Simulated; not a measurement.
# Be_Li in Li₆MgBr₈: formation energy and charge states

Be on a Li site (Be_Li) in Li₆MgBr₈ (Fm3̄m), in a supercell of 60 atoms. The total energies were computed with PBEsol. Formation energies are given with chemical potentials of the pure elements. For Li that is the Li-rich limit. Other conditions shift all charge states alike, by an amount that depends on the compounds of Be too. The solid line is the lowest formation energy, dotted lines continue each charge state, and the slope is the charge.

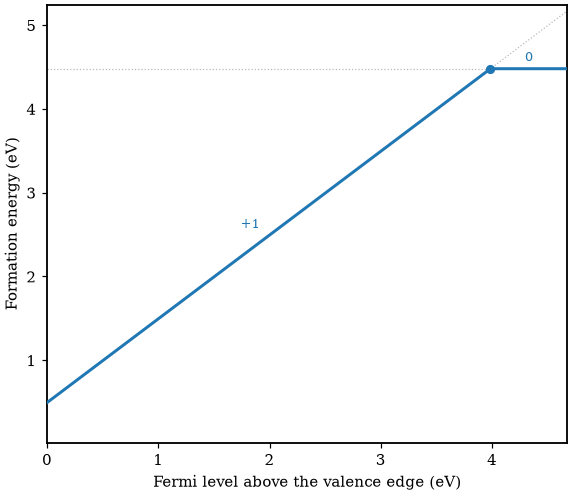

## Read from the plot

1. Which charge state is the lowest with the Fermi level 0.9 eV above the valence edge, and what does the defect cost there?
2. Where is the level ε(+1/0)?
3. Does it act as a donor or an acceptor when the Fermi level is in the middle of the gap?

## Answers

1. +1, at 1.39 eV.
2. 3.99 eV above the valence edge, which is 0.69 eV below the conduction edge.
3. As a donor: it is positively charged.

Charge states from +1 to 0 were run. The corrections for finite cell size reach 0.18 eV. PBEsol gives a gap of 4.68 eV, probably less than the measured one, and it can misplace deep levels by an eV or more. The chemical potential of Be is that of the pure element; where a compound with the host's elements holds it more firmly, the true limit is lower, which raises all these energies alike and leaves the levels alone. The host's structure is taken as given; whether Li₆MgBr₈ has it at room conditions isn't tested.

Wall times in the study that this comes from, which may hold more runs than are used here, all on 4 threads of Arm Neoverse V1, shared host:

| run | level | formula | atoms | charge | k-mesh | cutoff | runs | wall time |
| --- | --- | --- | --- | --- | --- | --- | --- | --- |
| relaxation of atoms | PBEsol, spin-polarised | Li23Mg4BeBr32 | 60 | 0 | 1×1×1 | 420 eV | 1 | 4.1 min |
| relaxation of atoms | PBEsol | Li23Mg4BeBr32 | 60 | +1 | 1×1×1 | 420 eV | 1 | 3.3 min |
| relaxation of atoms | PBEsol | Li6MgBr8 | 60 | 0 | 1×1×1 | 420 eV | 1 | 15 s |
| SCF and bands | PBEsol | Li6MgBr8 | 15 | 0 | 5×5×5 | 420 eV | 2 | 18 to 20 s each |
| SCF and fields at the nuclei, from a saved state | PBEsol, spin-polarised | Li23Mg4BeBr32 | 60 | 0 | 2×2×2 | 420 eV | 1 | 4.2 min |
| SCF, from a saved state | PBEsol | Li23Mg4BeBr32 | 60 | +1 | 2×2×2 | 420 eV | 1 | 1.8 min |
| SCF, from a saved state | PBEsol, spin-polarised | Li23Mg4BeBr32 | 60 | 0 | 2×2×2 | 420 eV | 1 | 4.2 min |
| SCF | PBEsol | Li6MgBr8 | 60 | 0 | 2×2×2 | 420 eV | 1 | 15 s |
| place-levels (post-processing) | PBEsol | Li23Mg4BeBr32 | 60 | 0 | – | – | 1 | 0.27 s |

Each time is that of one step. Some steps read the files of earlier runs, which need not all be listed here.
